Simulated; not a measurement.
## Geometry relaxation, with input and output: Sb2Ru (part 1 of 2)

The run: geometry relaxation of Sb2Ru (Pnnm, 6 atoms in the cell). Method and program: DFT PBE, scalar-relativistic, plane waves, PAW, no spin polarisation.

The structure derives from an entry of the Crystallography Open Database. Figures and captions count atoms from 1; the log counts them from 0 in places.

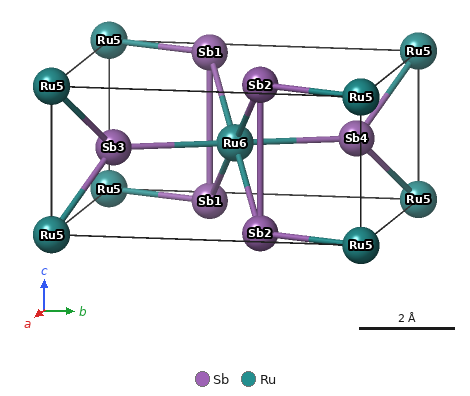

**Figure 1.** The input geometry (ball-and-stick view of the cell of the calculation, seen slightly off an axis; atoms are numbered from 1 in the order of the input). Near neighbours in the crystal (not all of them lie inside the picture): Sb has 3 Ru at 2.63 to 2.65 Å and 3 Sb at 2.86 to 3.18 Å; Ru has 6 Sb at 2.63 to 2.65 Å.

**Input**
```yaml
crystal:
  lattice:
    - [5.9514, 0.0, 0.0]
    - [0.0, 6.6743, 0.0]
    - [0.0, 0.0, 3.179]
  atoms:
    - { symbol: Sb, position: [0.1812, 0.359, 0.0] }
    - { symbol: Sb, position: [0.8188, 0.641, 0.0] }
    - { symbol: Sb, position: [0.6812, 0.141, 0.5] }
    - { symbol: Sb, position: [0.3188, 0.859, 0.5] }
    - { symbol: Ru, position: [0.0, 0.0, 0.0] }
    - { symbol: Ru, position: [0.5, 0.5, 0.5] }
basis:
  ecutwfc: 420
kpoints:
  mp_grid: { grid: [6, 6, 12] }
hamiltonian:
  xc: pbe
scf:
  occupations: { method: gaussian, width: 0.01 }
output:
  forces: true
  stress: true
  eigenvalues: true
  write_density: true
  write_potential: true
  elf: true
  volumetric_format: npy
relax:
  adjacent_minimum: "off"
  f_tol: 0.005
  max_steps: 80
  cell: { stress_tol: 0.05 }
```

Run on 2 threads of Arm Neoverse V1, 24 GiB of memory available, shared host.

Command:
```bash
dft run input.yaml --threads 2 --pin off --max-ram 5120MiB --backend cpu --events-out ev --progress --plain --runs-dir out
```

**Output**
```
Engine: dft, aarch64-unknown-linux-gnu
Pseudopotentials: kind: paw
Pseudopotential: Sb, paw, valence charge 15, recommended cutoff 420 eV (normal), Sb.paw
Pseudopotential: Ru, paw, valence charge 16, recommended cutoff 420 eV (normal), Ru.paw
Functional definition: PBE
  parameter kappa = 0.804
  parameter beta = 0.06672455060314922
  exchange = pbe_x(kappa = kappa, mu = beta*pi^2/3)
  correlation = pbe_c(beta = beta)
Crystal: 6 atoms, lattice volume = 126.274 Å³
Basis set: ecut = 420 eV, 2471 PW (Γ), exchange–correlation on 80×90×48 points (8 copies of the dense FFT grid, shifted against one another)
Bands: 56, of which v1, the nominal top of the filled ones, is band 46 counted from 1 (45 counted from 0)
Symmetry: 8 space group operations
Space group: Pnnm (ITA 58), of the structure as read, at distance tolerance 5.0e-5 Å
k-points: 112 of 432
Non-local potential: Sb, projectors of the file, l = 0: 2, l = 1: 2, l = 2: 2, l = 3: 2
Non-local potential: Ru, projectors of the file, l = 0: 3, l = 1: 2, l = 2: 2, l = 3: 1
PAW form: soft (Blöchl's): semilocal exchange-correlation on the pseudo side does not see the compensation charge
PAW one-centre angular grid: Sb, 590 points (default); XC on 64 Gauss nodes
PAW one-centre angular grid: Ru, 590 points (default); XC on 64 Gauss nodes
Initial density: superposition of atomic densities (neutral atoms: chi_scale 0, normalization atom), corrected by the library's trained network
Initial wavefunctions: pseudopotential atomic-orbital guess
Functional: x = pbe(κ = 0.804, μ = 0.2195149727645171), c = pbe(β = 0.06672455060314922)
SCF iter   1: F=—  HF=-37696.603302 eV  |F-HF|=—  |Δ(HF+E_count)|=         —  Δρ=3.21e-3  dr2=9.47e-3  ethr=1.77e-3  ⟨swp⟩=6.4  Hψ=23850  notcnv=0  defer=5
preconditioner: auto → Resta (q_TF=auto, 2.588 Å⁻¹)  ε∞=7.6  [insulator: Δε(μ)=0.056 eV  Ē_g=7.717 eV  σ=0.010 eV  W_gap=1.00  n_scr=38 (ndim 8)  ℏωp=19.8 eV  f_vac=0.000  D(μ)=0.00/eV (n_scr^D=0)  ε∞_Penn≈7.6]
SCF iter   2: F=—  HF=-37696.603111 eV  |F-HF|=—  |Δ(HF+E_count)|=   1.91e-4  Δρ=1.59e-3  dr2=2.50e-3  ethr=1.03e-5  ⟨swp⟩=2.5  Hψ=11233  notcnv=0  defer=299
SCF iter   3: F=—  HF=-37696.603113 eV  |F-HF|=—  |Δ(HF+E_count)|=   2.41e-6  Δρ=2.34e-4  dr2=7.02e-5  ethr=2.72e-6  ⟨swp⟩=2.1  Hψ=9038  notcnv=0  defer=299
SCF iter   4: F=—  HF=-37696.603120 eV  |F-HF|=—  |Δ(HF+E_count)|=   7.09e-6  Δρ=6.52e-5  dr2=4.84e-6  ethr=7.63e-8  ⟨swp⟩=2.0  Hψ=10769  notcnv=0  defer=299
SCF iter   5: F=—  HF=-37696.603121 eV  |F-HF|=—  |Δ(HF+E_count)|=   8.71e-7  Δρ=1.96e-5  dr2=5.00e-7  ethr=5.26e-9  ⟨swp⟩=2.3  Hψ=9774  notcnv=0  defer=299
SCF iter   6: F=-37696.603121 eV  HF=-37696.603121 eV  |F-HF|=1.89e-10  |Δ(HF+E_count)|=   1.78e-7  Δρ=4.05e-6  dr2=2.88e-8  ethr=1.09e-10  ⟨swp⟩=13.9  Hψ=41828  notcnv=0
SCF 1 converged in 6 iterations: F = -37696.603121 eV  dr2 = 2.88e-8
  greatest PAW one-centre occupation: 0.998 electrons in one spin orbital (limit 2), on the Ru atom at site 4 (counted from 0), in its partial waves of l = 0
relax step   1: F+E_penalty+E_count = -37696.60312116 eV  Δ(F+E_penalty+E_count) = +0.000e0 eV  max|allowed force component| = 1.449e-1 eV/Å  Δτ_max = 0.0000 Å  P = +4.846 GPa  Ω = 126.274 Å³  (6 SCF iters, dr2 threshold 1.00e-7 eV, accepted)
Crystal: 6 atoms, lattice volume = 140.507 Å³
Basis set: ecut = 420 eV, 2761 PW (Γ), exchange–correlation on 80×90×48 points (8 copies of the dense FFT grid, shifted against one another)
Initial density: handed on by an earlier stage of this run
Initial wavefunctions: those handed on with the density
iter 1 solved again at ethr=6.24e-5 eV; its pass at ethr=3.10e-3 eV (dr2=5.74e-2 eV) is discarded
SCF iter   1: F=—  HF=-37696.428723 eV  |F-HF|=—  |Δ(HF+E_count)|=         —  Δρ=7.33e-3  dr2=5.57e-2  ethr=6.24e-5  ⟨swp⟩=2.8  Hψ=35931  notcnv=0
preconditioner: auto → Kerker (q_TF=auto, 2.542 Å⁻¹)  [metal: Δε(μ)=0.007 eV  Ē_g=7.056 eV  σ=0.010 eV  W_gap=0.37  n_scr=38 (ndim 8)  ℏωp=18.8 eV  f_vac=0.000  D(μ)=1.08/eV (n_scr^D=4)]
SCF iter   2: F=—  HF=-37696.425590 eV  |F-HF|=—  |Δ(HF+E_count)|=   3.13e-3  Δρ=4.15e-3  dr2=1.99e-2  ethr=6.05e-5  ⟨swp⟩=2.0  Hψ=7152  notcnv=0
SCF iter   3: F=—  HF=-37696.424756 eV  |F-HF|=—  |Δ(HF+E_count)|=   8.34e-4  Δρ=8.41e-4  dr2=2.23e-3  ethr=2.16e-5  ⟨swp⟩=2.2  Hψ=8618  notcnv=0
SCF iter   4: F=—  HF=-37696.424651 eV  |F-HF|=—  |Δ(HF+E_count)|=   1.06e-4  Δρ=2.89e-4  dr2=2.59e-4  ethr=2.42e-6  ⟨swp⟩=2.0  Hψ=9156  notcnv=0
SCF iter   5: F=—  HF=-37696.424572 eV  |F-HF|=—  |Δ(HF+E_count)|=   7.86e-5  Δρ=8.94e-5  dr2=1.47e-5  ethr=2.81e-7  ⟨swp⟩=2.4  Hψ=9159  notcnv=0
SCF iter   6: F=—  HF=-37696.424573 eV  |F-HF|=—  |Δ(HF+E_count)|=   1.02e-6  Δρ=2.78e-5  dr2=1.35e-6  ethr=1.60e-8  ⟨swp⟩=2.0  Hψ=10453  notcnv=0
SCF iter   7: F=-37696.424573 eV  HF=-37696.424573 eV  |F-HF|=2.23e-8  |Δ(HF+E_count)|=   3.02e-7  Δρ=8.27e-6  dr2=1.45e-7  ethr=6.52e-10  ⟨swp⟩=11.1  Hψ=43491  notcnv=0
SCF 2 converged in 7 iterations: F = -37696.424573 eV  dr2 = 1.45e-7
  greatest PAW one-centre occupation: 0.998 electrons in one spin orbital (limit 2), on the Ru atom at site 5 (counted from 0), in its partial waves of l = 0
relax step   2: F+E_penalty+E_count = -37696.42457350 eV  Δ(F+E_penalty+E_count) = +1.785e-1 eV  max|allowed force component| = 3.073e-1 eV/Å  Δτ_max = 0.0660 Å  P = -6.247 GPa  Ω = 140.507 Å³  energy of the carried Pulay correction = -5.230e-3 eV  (7 SCF iters, dr2 threshold 6.00e-7 eV, rejected (line search))
Crystal: 6 atoms, lattice volume = 131.834 Å³
Basis set: ecut = 420 eV, 2589 PW (Γ), exchange–correlation on 80×90×48 points (8 copies of the dense FFT grid, shifted against one another)
iter 1 solved again at ethr=2.12e-5 eV; its pass at ethr=3.10e-3 eV (dr2=1.95e-2 eV) is discarded
SCF iter   1: F=—  HF=-37696.674011 eV  |F-HF|=—  |Δ(HF+E_count)|=         —  Δρ=4.80e-3  dr2=1.95e-2  ethr=2.12e-5  ⟨swp⟩=3.3  Hψ=33544  notcnv=0
preconditioner: auto → Resta (q_TF=auto, 2.570 Å⁻¹)  ε∞=7.8  [insulator: Δε(μ)=0.051 eV  Ē_g=7.443 eV  σ=0.010 eV  W_gap=1.00  n_scr=38 (ndim 8)  ℏωp=19.4 eV  f_vac=0.000  D(μ)=0.00/eV (n_scr^D=0)  ε∞_Penn≈7.8]
SCF iter   2: F=—  HF=-37696.672179 eV  |F-HF|=—  |Δ(HF+E_count)|=   1.83e-3  Δρ=2.61e-3  dr2=6.11e-3  ethr=2.12e-5  ⟨swp⟩=2.0  Hψ=7261  notcnv=0
SCF iter   3: F=—  HF=-37696.671594 eV  |F-HF|=—  |Δ(HF+E_count)|=   5.85e-4  Δρ=4.05e-4  dr2=3.07e-4  ethr=6.64e-6  ⟨swp⟩=2.1  Hψ=8716  notcnv=0
SCF iter   4: F=—  HF=-37696.671582 eV  |F-HF|=—  |Δ(HF+E_count)|=   1.14e-5  Δρ=1.18e-4  dr2=2.28e-5  ethr=3.33e-7  ⟨swp⟩=2.0  Hψ=8079  notcnv=0
SCF iter   5: F=—  HF=-37696.671563 eV  |F-HF|=—  |Δ(HF+E_count)|=   1.96e-5  Δρ=2.68e-5  dr2=8.81e-7  ethr=2.48e-8  ⟨swp⟩=2.9  Hψ=11511  notcnv=0
SCF iter   6: F=—  HF=-37696.671562 eV  |F-HF|=—  |Δ(HF+E_count)|=   7.68e-7  Δρ=7.48e-6  dr2=7.04e-8  ethr=9.57e-10  ⟨swp⟩=2.0  Hψ=10569  notcnv=0
SCF iter   7: F=—  HF=-37696.671562 eV  |F-HF|=—  |Δ(HF+E_count)|=   2.37e-8  Δρ=1.75e-6  dr2=4.36e-9  ethr=7.66e-11  ⟨swp⟩=3.0  Hψ=10913  notcnv=0
SCF iter   8: F=—  HF=-37696.671562 eV  |F-HF|=—  |Δ(HF+E_count)|=   2.04e-9  Δρ=4.15e-7  dr2=2.43e-10  ethr=4.74e-12  ⟨swp⟩=2.0  Hψ=8293  notcnv=0
SCF iter   9: F=-37696.671562 eV  HF=-37696.671562 eV  |F-HF|=7.28e-12  |Δ(HF+E_count)|=  1.02e-10  Δρ=1.13e-7  dr2=1.39e-11  ethr=1.00e-12  ⟨swp⟩=6.0  Hψ=26150  notcnv=0
SCF 3 converged in 9 iterations: F = -37696.671562 eV  dr2 = 1.39e-11
relax step   3: F+E_penalty+E_count = -37696.67156196 eV  Δ(F+E_penalty+E_count) = -6.844e-2 eV  max|allowed force component| = 5.684e-2 eV/Å  Δτ_max = 0.0182 Å  P = -0.555 GPa  Ω = 131.834 Å³  energy of the carried Pulay correction = -2.111e-3 eV  (9 SCF iters, accepted)
Crystal: 6 atoms, lattice volume = 131.211 Å³
iter 1 solved again at ethr=3.04e-7 eV; its pass at ethr=3.10e-3 eV (dr2=2.79e-4 eV) is discarded
SCF iter   1: F=—  HF=-37696.674160 eV  |F-HF|=—  |Δ(HF+E_count)|=         —  Δρ=5.46e-4  dr2=2.33e-4  ethr=3.04e-7  ⟨swp⟩=3.0  Hψ=29164  notcnv=0
preconditioner: auto → Resta (q_TF=auto, 2.572 Å⁻¹)  ε∞=7.8  [insulator: Δε(μ)=0.040 eV  Ē_g=7.469 eV  σ=0.010 eV  W_gap=1.00  n_scr=38 (ndim 8)  ℏωp=19.5 eV  f_vac=0.000  D(μ)=0.02/eV (n_scr^D=0)  ε∞_Penn≈7.8]
SCF iter   2: F=—  HF=-37696.674110 eV  |F-HF|=—  |Δ(HF+E_count)|=   5.09e-5  Δρ=2.86e-4  dr2=7.05e-5  ethr=2.53e-7  ⟨swp⟩=1.0  Hψ=6272  notcnv=0
SCF iter   3: F=—  HF=-37696.674102 eV  |F-HF|=—  |Δ(HF+E_count)|=   7.63e-6  Δρ=4.40e-5  dr2=3.32e-6  ethr=7.66e-8  ⟨swp⟩=2.0  Hψ=7587  notcnv=0
iter 4 did not close the SCF: its close was put off for the readings that it lacked (scf_convergence_deferred on its scf_iter line)
SCF iter   4: F=-37696.674102 eV  HF=-37696.674102 eV  |F-HF|=1.37e-9  |Δ(HF+E_count)|=   4.04e-8  Δρ=1.19e-5  dr2=2.27e-7  ethr=3.61e-9  ⟨swp⟩=2.0  Hψ=8219  notcnv=0
iter 5 did not close the SCF: its close was put off for the readings that it lacked (scf_convergence_deferred on its scf_iter line)
SCF iter   5: F=-37696.674102 eV  HF=-37696.674102 eV  |F-HF|=2.62e-9  |Δ(HF+E_count)|=   4.03e-8  Δρ=3.45e-6  dr2=1.76e-8  ethr=2.46e-10  ⟨swp⟩=2.0  Hψ=10474  notcnv=0
SCF iter   6: F=-37696.674102 eV  HF=-37696.674102 eV  |F-HF|=2.33e-10  |Δ(HF+E_count)|=   2.04e-9  Δρ=7.53e-7  dr2=7.06e-10  ethr=1.92e-11  ⟨swp⟩=5.3  Hψ=34811  notcnv=0
SCF 4 converged in 6 iterations: F = -37696.674102 eV  dr2 = 7.06e-10
relax step   4: F+E_penalty+E_count = -37696.67410188 eV  Δ(F+E_penalty+E_count) = -2.540e-3 eV  max|allowed force component| = 1.389e-2 eV/Å  Δτ_max = 0.0066 Å  P = -0.035 GPa  Ω = 131.211 Å³  energy of the carried Pulay correction = -1.879e-3 eV  (6 SCF iters, dr2 threshold 6.00e-7 eV, accepted)
Crystal: 6 atoms, lattice volume = 131.148 Å³
iter 1 solved again at ethr=1.71e-8 eV; its pass at ethr=3.10e-3 eV (dr2=1.57e-5 eV) is discarded
SCF iter   1: F=—  HF=-37696.674196 eV  |F-HF|=—  |Δ(HF+E_count)|=         —  Δρ=2.00e-4  dr2=2.42e-5  ethr=1.71e-8  ⟨swp⟩=3.1  Hψ=27266  notcnv=0
preconditioner: auto → Resta (q_TF=auto, 2.572 Å⁻¹)  ε∞=7.8  [insulator: Δε(μ)=0.045 eV  Ē_g=7.470 eV  σ=0.010 eV  W_gap=1.00  n_scr=38 (ndim 8)  ℏωp=19.5 eV  f_vac=0.000  D(μ)=0.01/eV (n_scr^D=0)  ε∞_Penn≈7.8]
SCF iter   2: F=—  HF=-37696.674167 eV  |F-HF|=—  |Δ(HF+E_count)|=   2.94e-5  Δρ=1.00e-4  dr2=7.42e-6  ethr=1.71e-8  ⟨swp⟩=2.0  Hψ=11176  notcnv=0
SCF iter   3: F=—  HF=-37696.674165 eV  |F-HF|=—  |Δ(HF+E_count)|=   1.74e-6  Δρ=1.29e-5  dr2=2.53e-7  ethr=8.06e-9  ⟨swp⟩=2.3  Hψ=8840  notcnv=0
iter 4 did not close the SCF: its close was put off for the readings that it lacked (scf_convergence_deferred on its scf_iter line)
SCF iter   4: F=-37696.674165 eV  HF=-37696.674165 eV  |F-HF|=2.91e-11  |Δ(HF+E_count)|=   2.86e-8  Δρ=2.92e-6  dr2=9.61e-9  ethr=2.75e-10  ⟨swp⟩=2.0  Hψ=8188  notcnv=0
iter 5 did not close the SCF: its close was put off for the readings that it lacked (scf_convergence_deferred on its scf_iter line)
SCF iter   5: F=-37696.674165 eV  HF=-37696.674165 eV  |F-HF|=2.91e-11  |Δ(HF+E_count)|=   1.56e-9  Δρ=8.67e-7  dr2=1.01e-9  ethr=1.04e-11  ⟨swp⟩=2.0  Hψ=9951  notcnv=0
SCF iter   6: F=-37696.674165 eV  HF=-37696.674165 eV  |F-HF|=0.00e0  |Δ(HF+E_count)|=  1.96e-10  Δρ=1.67e-7  dr2=3.86e-11  ethr=1.09e-12  ⟨swp⟩=4.8  Hψ=33152  notcnv=0
SCF 5 converged in 6 iterations: F = -37696.674165 eV  dr2 = 3.86e-11
relax step   5: F+E_penalty+E_count = -37696.67416510 eV  Δ(F+E_penalty+E_count) = -6.322e-5 eV  max|allowed force component| = 4.274e-3 eV/Å  Δτ_max = 0.0021 Å  P = -0.023 GPa  Ω = 131.148 Å³  energy of the carried Pulay correction = -1.856e-3 eV  (6 SCF iters, accepted)
Crystal: 6 atoms, lattice volume = 131.151 Å³
iter 1 solved again at ethr=6.19e-9 eV; its pass at ethr=3.10e-3 eV (dr2=5.70e-6 eV) is discarded
SCF iter   1: F=—  HF=-37696.674235 eV  |F-HF|=—  |Δ(HF+E_count)|=         —  Δρ=1.00e-4  dr2=8.40e-6  ethr=6.19e-9  ⟨swp⟩=3.0  Hψ=27983  notcnv=0
preconditioner: auto → Resta (q_TF=auto, 2.572 Å⁻¹)  ε∞=7.8  [insulator: Δε(μ)=0.044 eV  Ē_g=7.471 eV  σ=0.010 eV  W_gap=1.00  n_scr=38 (ndim 8)  ℏωp=19.5 eV  f_vac=0.000  D(μ)=0.01/eV (n_scr^D=0)  ε∞_Penn≈7.8]
SCF iter   2: F=—  HF=-37696.674211 eV  |F-HF|=—  |Δ(HF+E_count)|=   2.47e-5  Δρ=4.78e-5  dr2=2.29e-6  ethr=6.19e-9  ⟨swp⟩=1.2  Hψ=6300  notcnv=0
SCF iter   3: F=—  HF=-37696.674210 eV  |F-HF|=—  |Δ(HF+E_count)|=   5.81e-7  Δρ=7.31e-6  dr2=8.94e-8  ethr=2.49e-9  ⟨swp⟩=2.1  Hψ=7960  notcnv=0
iter 4 did not close the SCF: its close was put off for the readings that it lacked (scf_convergence_deferred on its scf_iter line)
SCF iter   4: F=-37696.674210 eV  HF=-37696.674210 eV  |F-HF|=8.59e-10  |Δ(HF+E_count)|=   1.83e-8  Δρ=1.69e-6  dr2=3.71e-9  ethr=9.71e-11  ⟨swp⟩=2.0  Hψ=8049  notcnv=0
iter 5 did not close the SCF: its close was put off for the readings that it lacked (scf_convergence_deferred on its scf_iter line)
SCF iter   5: F=-37696.674210 eV  HF=-37696.674210 eV  |F-HF|=1.46e-11  |Δ(HF+E_count)|=  1.89e-10  Δρ=5.08e-7  dr2=3.29e-10  ethr=4.03e-12  ⟨swp⟩=2.0  Hψ=10787  notcnv=0
SCF iter   6: F=-37696.674210 eV  HF=-37696.674210 eV  |F-HF|=7.28e-12  |Δ(HF+E_count)|=  5.82e-11  Δρ=1.12e-7  dr2=1.54e-11  ethr=1.00e-12  ⟨swp⟩=4.9  Hψ=29769  notcnv=0
SCF 6 converged in 6 iterations: F = -37696.674210 eV  dr2 = 1.54e-11
relax step   6: F+E_penalty+E_count = -37696.67420990 eV  Δ(F+E_penalty+E_count) = -4.481e-5 eV  max|allowed force component| = 9.522e-4 eV/Å  Δτ_max = 0.0006 Å  P = -0.003 GPa  Ω = 131.151 Å³  energy of the carried Pulay correction = -1.857e-3 eV  (6 SCF iters, accepted)
Basis set: ecut = 420 eV, 2589 PW (Γ), exchange–correlation on 90×96×48 points (8 copies of the dense FFT grid, shifted against one another)
Initial wavefunctions: pseudopotential atomic-orbital guess (no wavefunctions were taken with the density)
iter 1 solved again at ethr=5.78e-8 eV; its pass at ethr=3.10e-3 eV (dr2=5.32e-5 eV) is discarded
SCF iter   1: F=—  HF=-37696.675853 eV  |F-HF|=—  |Δ(HF+E_count)|=         —  Δρ=7.32e-5  dr2=8.38e-7  ethr=5.78e-8  ⟨swp⟩=3.7  Hψ=43335  notcnv=0
SCF iter   2: F=—  HF=-37696.675896 eV  |F-HF|=—  |Δ(HF+E_count)|=   4.26e-5  Δρ=3.73e-5  dr2=1.97e-7  ethr=9.10e-10  ⟨swp⟩=2.1  Hψ=8922  notcnv=0
SCF iter   3: F=—  HF=-37696.675899 eV  |F-HF|=—  |Δ(HF+E_count)|=   3.50e-6  Δρ=2.95e-6  dr2=1.87e-9  ethr=2.14e-10  ⟨swp⟩=2.0  Hψ=11424  notcnv=0
SCF iter   4: F=—  HF=-37696.675899 eV  |F-HF|=—  |Δ(HF+E_count)|=   1.46e-8  Δρ=3.39e-7  dr2=7.19e-11  ethr=2.03e-12  ⟨swp⟩=2.0  Hψ=11424  notcnv=0
iter 5 did not close the SCF: its close was put off for the readings that it lacked (scf_convergence_deferred on its scf_iter line)
SCF iter   5: F=-37696.675899 eV  HF=-37696.675899 eV  |F-HF|=7.28e-12  |Δ(HF+E_count)|=  5.82e-11  Δρ=4.91e-8  dr2=3.83e-12  ethr=1.00e-12  ⟨swp⟩=1.0  Hψ=6272  notcnv=0
iter 6 did not close the SCF: its close was put off for the readings that it lacked (scf_convergence_deferred on its scf_iter line)
SCF iter   6: F=-37696.675899 eV  HF=-37696.675899 eV  |F-HF|=7.28e-12  |Δ(HF+E_count)|=  7.28e-12  Δρ=1.34e-8  dr2=2.46e-13  ethr=1.00e-12  ⟨swp⟩=1.0  Hψ=6272  notcnv=0
iter 7 did not close the SCF: its close was put off for the readings that it lacked (scf_convergence_deferred on its scf_iter line)
SCF iter   7: F=-37696.675899 eV  HF=-37696.675899 eV  |F-HF|=7.28e-12  |Δ(HF+E_count)|=  1.46e-11  Δρ=4.07e-9  dr2=2.30e-14  ethr=1.00e-12  ⟨swp⟩=1.0  Hψ=6272  notcnv=0
iter 8 did not close the SCF: its close was put off for the readings that it lacked (scf_convergence_deferred on its scf_iter line)
SCF iter   8: F=-37696.675899 eV  HF=-37696.675899 eV  |F-HF|=0.00e0  |Δ(HF+E_count)|=  1.46e-11  Δρ=1.01e-9  dr2=1.53e-15  ethr=1.00e-12  ⟨swp⟩=1.0  Hψ=6272  notcnv=0
SCF iter   9: F=-37696.675899 eV  HF=-37696.675899 eV  |F-HF|=7.28e-12  |Δ(HF+E_count)|=    0.00e0  Δρ=3.79e-10  dr2=2.91e-16  ethr=1.00e-12  ⟨swp⟩=2.7  Hψ=18409  notcnv=0
SCF 7 converged in 9 iterations: F = -37696.675899 eV  dr2 = 2.91e-16
relax step   7: F+E_penalty+E_count = -37696.67589947 eV  Δ(F+E_penalty+E_count) = -1.690e-3 eV  max|allowed force component| = 8.662e-4 eV/Å  Δτ_max = 0.0000 Å  P = -0.016 GPa  Ω = 131.151 Å³  stress off target by 2.44e-2 GPa  SCF on the basis re-selected at this cell (its energy is not comparable with the rows above)  (9 SCF iters)
```

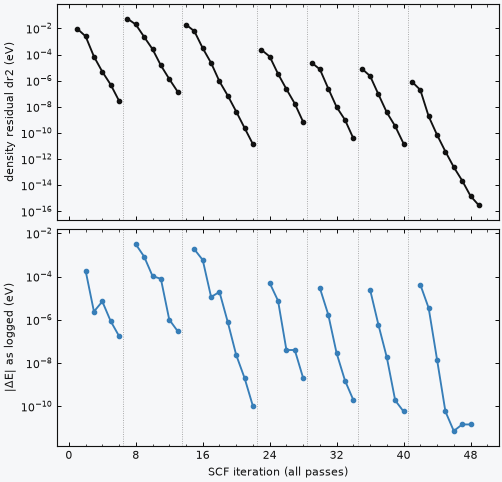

**Figure 2.** Convergence of the self-consistent field: density residual dr2 and size of the energy change against the SCF iteration. The dotted lines part the SCF passes of the relaxation: geometry steps, rejected trials and re-solves on a re-selected basis. The 7 passes take 6 to 9 iterations each, 49 in all.

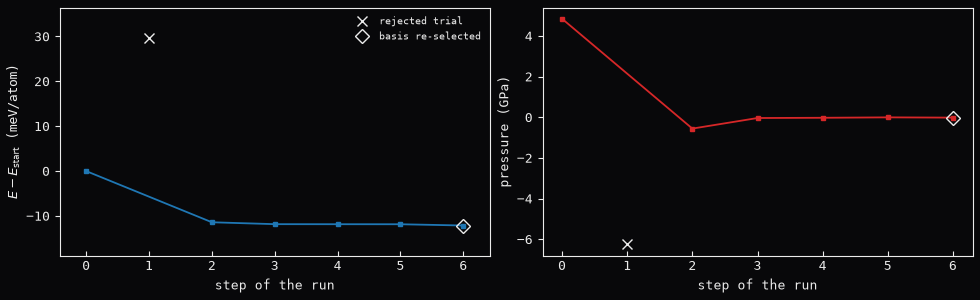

**Figure 3.** Progress of the relaxation, step by step (the first geometry is step 0 here and step 1 in the log).

Cost: the PBE cell relaxation behind this (6 atoms in its input) took 3.2 min of wall time on 2 threads of Arm Neoverse V1. The machine was shared, so the time is rough. The program was a development build.
